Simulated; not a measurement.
# AlH3+ (doublet): from Hartree-Fock to the top rungs at angle H2–Al1–H3 = 167.6°, aug-cc-pVDZ, part 2 of 2

Gaussian basis; aug-cc-pVDZ, core rule «outside noble gas», up to 5 orbitals frozen.

### Step 10. CASSCF and NEVPT2, 3 electrons in 3 orbitals

Contents of in.yaml:

```yaml
crystal:
  periodic: [false, false, false]
  atoms:
    - {symbol: Al, position_ang: [0.000000, 0.057143, 0.000000]}
    - {symbol: H, position_ang: [0.000000, 0.226182, -1.551198]}
    - {symbol: H, position_ang: [0.000000, 0.226189, 1.551197]}
    - {symbol: H, position_ang: [0.000000, -1.982029, 0.000004]}
basis:
  gaussian: {orbitals: aug-cc-pVDZ}
total_charge: 1
magnetization: {spin_polarized: false, initial_magnetization: 1}
correlation: {method: sc_nevpt2, electrons: outside_noble_gas, active_space: {window: {electrons: 3, orbitals: 3}}}
```

Command:

```console
$ dft run in.yaml --threads 1 --pin off --events-out ev --progress --plain --max-ram 2393MiB
```

Log:

```text
Functional definition: HF
  name "HF"
  cite "Fock, Z. Phys. 61, 126 (1930) doi:10.1007/BF01340294"
  parent pbe
  exchange = exact_x
  correlation = 0
522 factors; integrals over basis functions are off by at most 6.3e-4 eV
mean field evaluation 1: about -6619.0465 eV, gradient 8.4e0 eV
mean field evaluation 2: about -6619.0459 eV, gradient 8.4e0 eV
mean field evaluation 4: about -6620.0308 eV, gradient 6.9e-1 eV
mean field evaluation 8: about -6620.0340 eV, gradient 2.9e-4 eV
mean field -6620.03398501 eV, -243.2817617289 hartree, gradient 3.0e-6 eV, S^2 0.750000; 0 other end points of the search recorded, 0 dependent functions left out
reference -6620.03398501 eV, -243.2817617289 hartree; 8, 7 occupied and 46, 47 virtual orbitals, 522 factors
state -6620.46654185 eV, -243.2976578996 hartree
state -6620.46654185 eV, -243.2976578996 hartree; corrected -6621.55410560 eV, -243.3376251302 hartree
Total energy: -6621.55410560 eV, -243.3376251302 hartree
```

Wall time 2.2 s (1 thread of Arm Neoverse N1, shared host).

From the report: 9 determinants; active occupations 1.97, 1.00, 0.03.

### Step 11. CASSCF and MRCISD+Q, 5 electrons in 7 orbitals

Edit in.yaml of step 10 so:

```diff
@@ -11,2 +11,2 @@
 magnetization: {spin_polarized: false, initial_magnetization: 1}
-correlation: {method: sc_nevpt2, electrons: outside_noble_gas, active_space: {window: {electrons: 3, orbitals: 3}}}
+correlation: {method: fic_mrcisd_q, electrons: outside_noble_gas, active_space: {window: {electrons: 5, orbitals: 7}, shells: [{species: Al, l: s, shell: 3}, {species: Al, l: p, shell: 3}, {species: H, l: s, shell: 1}]}}
```

Same command.

Log, shortened:

```text
Functional definition: HF
  name "HF"
  cite "Fock, Z. Phys. 61, 126 (1930) doi:10.1007/BF01340294"
  parent pbe
[...]
912 factors; integrals over basis functions are off by at most 2.5e-7 eV
[...]
mean field -6620.03400676 eV, -243.2817625282 hartree, gradient 3.0e-6 eV, S^2 0.750000; 0 other end points of the search recorded, 0 dependent functions left out
reference -6620.03400676 eV, -243.2817625282 hartree; 8, 7 occupied and 46, 47 virtual orbitals, 912 factors
state -6621.08487388 eV, -243.3203811825 hartree
contracted CI cycle   1: correlation 0.00000000 eV, 0.0000000000 hartree, residual 7.36e0 eV
contracted CI cycle   2: correlation -0.94076145 eV, -0.0345723455 hartree, residual 1.72e0 eV
contracted CI cycle   3: correlation -0.98929163 eV, -0.0363557968 hartree, residual 4.58e-1 eV
contracted CI cycle   4: correlation -0.99201215 eV, -0.0364557742 hartree, residual 1.11e-1 eV
contracted CI cycle   5: correlation -0.99217607 eV, -0.0364617980 hartree, residual 2.61e-2 eV
contracted CI cycle   6: correlation -0.99218594 eV, -0.0364621607 hartree, residual 6.31e-3 eV
contracted CI cycle   7: correlation -0.99218647 eV, -0.0364621802 hartree, residual 1.52e-3 eV
contracted CI cycle   8: correlation -0.99218650 eV, -0.0364621813 hartree, residual 3.41e-4 eV
state -6621.08487388 eV, -243.3203811825 hartree; corrected -6622.10017597 eV, -243.3576928463 hartree
Total energy: -6622.10017597 eV, -243.3576928463 hartree
Checks for a lower state left out: starts, orbital_swaps
```

Wall time 3.5 s (1 thread of Arm Neoverse N1, shared host).

From the report: 196 determinants; active occupations 1.97, 1.96, 1.00, 0.04, 0.02, 0.01, 0.01.

### Step 12. CASSCF and NEVPT2, 5 electrons in 7 orbitals

Contents of in.yaml:

```yaml
crystal:
  periodic: [false, false, false]
  atoms:
    - {symbol: Al, position_ang: [0.000000, 0.057143, 0.000000]}
    - {symbol: H, position_ang: [0.000000, 0.226182, -1.551198]}
    - {symbol: H, position_ang: [0.000000, 0.226189, 1.551197]}
    - {symbol: H, position_ang: [0.000000, -1.982029, 0.000004]}
basis:
  gaussian: {orbitals: aug-cc-pVDZ}
total_charge: 1
magnetization: {spin_polarized: false, initial_magnetization: 1}
correlation: {method: sc_nevpt2, electrons: outside_noble_gas, active_space: {window: {electrons: 5, orbitals: 7}, shells: [{species: Al, l: s, shell: 3}, {species: Al, l: p, shell: 3}, {species: H, l: s, shell: 1}]}}
```

Launched as before.

Log:

```text
Functional definition: HF
  name "HF"
  cite "Fock, Z. Phys. 61, 126 (1930) doi:10.1007/BF01340294"
  parent pbe
  exchange = exact_x
  correlation = 0
912 factors; integrals over basis functions are off by at most 2.5e-7 eV
mean field evaluation 1: about -6619.0465 eV, gradient 8.4e0 eV
mean field evaluation 2: about -6619.0459 eV, gradient 8.4e0 eV
mean field evaluation 4: about -6620.0308 eV, gradient 6.9e-1 eV
mean field evaluation 8: about -6620.0340 eV, gradient 2.9e-4 eV
mean field -6620.03400676 eV, -243.2817625282 hartree, gradient 3.0e-6 eV, S^2 0.750000; 0 other end points of the search recorded, 0 dependent functions left out
reference -6620.03400676 eV, -243.2817625282 hartree; 8, 7 occupied and 46, 47 virtual orbitals, 912 factors
state -6621.08487388 eV, -243.3203811825 hartree
state -6621.08487388 eV, -243.3203811825 hartree; corrected -6621.80994619 eV, -243.3470270987 hartree
Total energy: -6621.80994619 eV, -243.3470270987 hartree
Checks for a lower state left out: starts, orbital_swaps
```

Run time: 2.1 s. Hardware: 1 thread of Arm Neoverse N1, shared host.

From the report: 196 determinants; active occupations 1.97, 1.96, 1.00, 0.04, 0.02, 0.01, 0.01.

### Step 13. Full CI

Edit in.yaml of step 12 so:

```diff
@@ -11,2 +11,2 @@
 magnetization: {spin_polarized: false, initial_magnetization: 1}
-correlation: {method: sc_nevpt2, electrons: outside_noble_gas, active_space: {window: {electrons: 5, orbitals: 7}, shells: [{species: Al, l: s, shell: 3}, {species: Al, l: p, shell: 3}, {species: H, l: s, shell: 1}]}}
+correlation: {method: fci, electrons: outside_noble_gas}
```

Launched as before.

Log:

```text
Functional definition: HF
  name "HF"
  cite "Fock, Z. Phys. 61, 126 (1930) doi:10.1007/BF01340294"
  parent pbe
  exchange = exact_x
  correlation = 0
912 factors; integrals over basis functions are off by at most 2.5e-7 eV
mean field evaluation 1: about -6619.0465 eV, gradient 8.4e0 eV
mean field evaluation 2: about -6619.0459 eV, gradient 8.4e0 eV
mean field evaluation 4: about -6620.0308 eV, gradient 6.9e-1 eV
mean field evaluation 8: about -6620.0340 eV, gradient 2.9e-4 eV
mean field -6620.03400676 eV, -243.2817625282 hartree, gradient 3.0e-6 eV, S^2 0.750000; 0 other end points of the search recorded, 0 dependent functions left out
mean field evaluation 16: about -6620.0501 eV, gradient 2.0e-1 eV
5 core orbitals not correlated: weight in the atoms' cores, before any rotation towards them, 1.000 or more for the frozen orbitals, at most 0.000 for the correlated occupied ones
reference -6620.03400676 eV, -243.2817625282 hartree; 3, 2 occupied and 46, 47 virtual orbitals, 912 factors
state -6622.09887308 eV, -243.3576449660 hartree
Total energy: -6622.09887308 eV, -243.3576449660 hartree
```

Run time: 96 s. Hardware: 1 thread of Arm Neoverse N1, shared host; peak memory 0.68 GiB.

From the report: 5,506,096 determinants, symmetry A1.

### Step 14. Natural occupations

Natural occupations of the FCI state about the gap (report; correlated orbitals 1 to 10): 1.952, 1.938, 1.000, 0.037, 0.014, 0.012, 0.012, 0.008, 0.008, 0.005. The count of effectively unpaired electrons, Σ n²(2 − n)², is 1.03; a single determinant of this spin has 1.

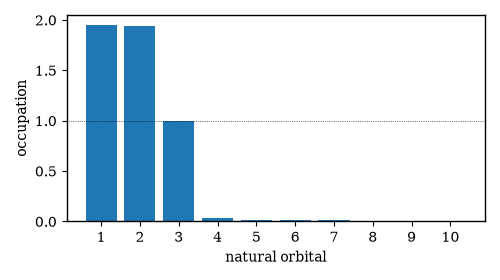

Natural occupations of the FCI state.

### Step 15. The ladder

The yardstick is full CI for this spin, exact in this basis with these frozen cores. Rows without a time come out of other runs: HF, MP2 and CCSD of CCSD(T), CCSDT of CCSDT(Q), CASSCF and MRCISD of the multireference runs. The times of RCCSD(T), UCCSD(T) include forces.

Differences are taken before rounding.

```csv
method,energy from the lowest RHF (kcal/mol),from FCI (kcal/mol),time
RHF,0.00,+47.62,
UHF,-0.40,+47.22,
RMP2,-34.64,+12.97,
UMP2,-34.78,+12.84,
CISD,-45.80,+1.82,1.8 s
RCCSD,-46.79,+0.83,
UCCSD,-46.80,+0.82,
RCCSD(T),-47.35,+0.27,5.5 s
UCCSD(T),-47.35,+0.27,5.5 s
BCCD(T),-47.36,+0.26,2.6 s
RCCSDT,-47.60,+0.02,
UCCSDT,-47.60,+0.02,
RCCSDT(Q),-47.61,+0.01,27 s
UCCSDT(Q),-47.61,+0.01,26 s
CASSCF pair,-9.97,+37.64,
NEVPT2 pair,-35.05,+12.56,2.2 s
MRCISD pair,-46.38,+1.24,
MRCISD+Q pair,-48.01,-0.39,2.6 s
CASSCF valence,-24.23,+23.38,
NEVPT2 valence,-40.95,+6.66,2.1 s
MRCISD valence,-47.11,+0.50,
MRCISD+Q valence,-47.65,-0.03,3.5 s
FCI,-47.62,0,96 s
```

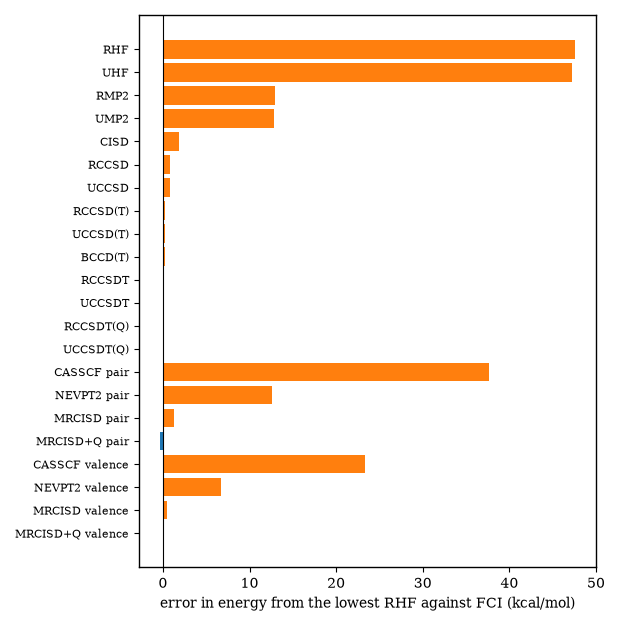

Deviations from FCI, method by method.

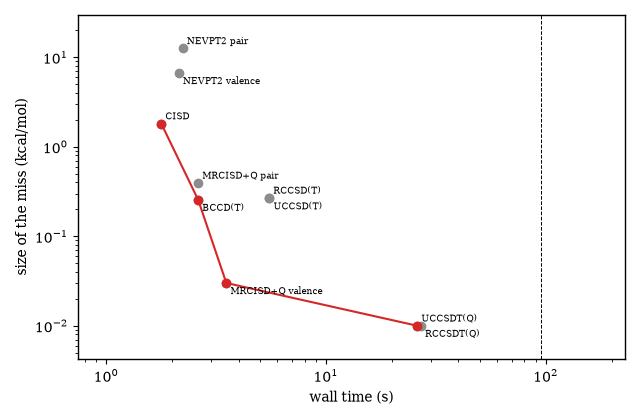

Accuracy for the time spent; red marks the levels that beat every quicker one drawn (of those quicker than the yardstick), and the dashed line is the time of FCI. Misses under 0.01 kcal/mol are drawn at that value. Times are from a shared host.

### Step 16. Outcome

This closing draws on all 2 parts.

```
                         quantity                                                                                                                             value
         FCI below the RHF energy                                                                                                                        -2.0649 eV
                    RMP2 from FCI                                                                                                                   +12.97 kcal/mol
                    UMP2 from FCI                                                                                                                   +12.84 kcal/mol
                   RCCSD from FCI                                                                                                                    +0.83 kcal/mol
                RCCSD(T) from FCI                                                                                                                    +0.27 kcal/mol
                UCCSD(T) from FCI                                                                                                                    +0.27 kcal/mol
               RCCSDT(Q) from FCI                                                                                                                    +0.01 kcal/mol
               UCCSDT(Q) from FCI                                                                                                                    +0.01 kcal/mol
             NEVPT2 pair from FCI                                                                                                                   +12.56 kcal/mol
           MRCISD+Q pair from FCI                                                                                                                    -0.39 kcal/mol
          NEVPT2 valence from FCI                                                                                                                    +6.66 kcal/mol
levels within 1 kcal/mol (43 meV)  RCCSD, UCCSD, RCCSD(T), UCCSD(T), BCCD(T), RCCSDT, UCCSDT, RCCSDT(Q), UCCSDT(Q), MRCISD+Q pair, MRCISD valence, MRCISD+Q valence
                    T1 diagnostic                                                                                                                             0.021
   effectively unpaired electrons                                                                                                                              1.03
```

**Reading.** RCCSD(T) lands +0.27 kcal/mol from the yardstick (0.6 % of the correlation energy). MRCISD+Q pair falls below full CI: the +Q correction isn't variational, and the cores differ from full CI's. One determinant dominates. Of the multireference levels listed MRCISD+Q valence comes nearest in total energy (-0.03 kcal/mol), which doesn't show that its space is the better one. These misses are within one basis, not against nature; the frozen cores of restricted and unrestricted runs differ, which can shift their rows.

For cost: UCCSDT(Q) gets within 0.01 kcal/mol in 26 s, where FCI took 96 s; the quickest level in the cost chart, CISD, takes 1.8 s and misses by 1.82 kcal/mol.
